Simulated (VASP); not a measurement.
# Majority and minority states of NiO

NiO (space group Fm3̄m, No. 225); a = 4.182 Å. Calculated in VASP with the PBE+U functional (12 × 12 × 12 k-points). An effective U acts on Ni d (5 eV). Moments: Ni 1.8 μB and O 0.2 μB, all in one direction; whether another order lies lower isn't shown here. The curves are smoothed (Gaussian, σ = 0.1 eV). Projections count the spheres around the atoms.

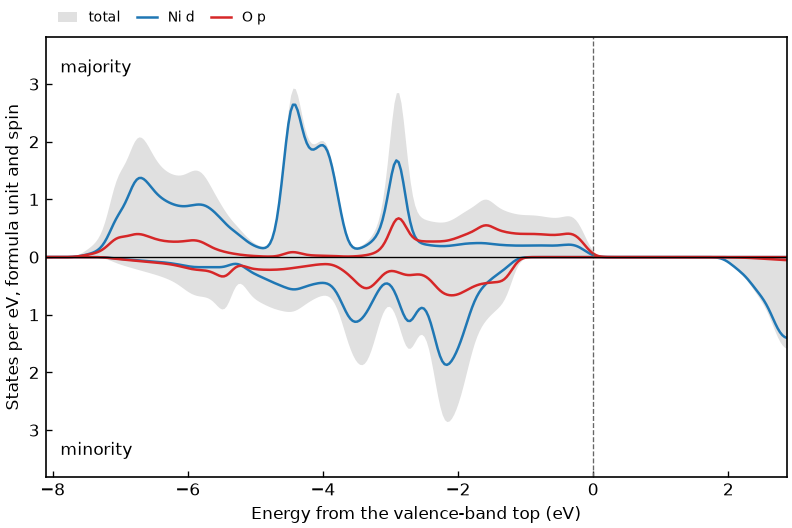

Filled majority states outnumber filled minority ones by 2.00 per formula unit: that is the net spin moment in μB. The gap is 1.9 eV wide, both spins counted.

Measured cost: 42 s on 2 MPI ranks of Intel Xeon Platinum 8375C at 2.90GHz (Ice Lake), shared host (VASP, SCF and DOS, PBE+U+D3(BJ), spin-polarised, NiO, 2 atoms, k-mesh 12×12×12, cutoff 520 eV).
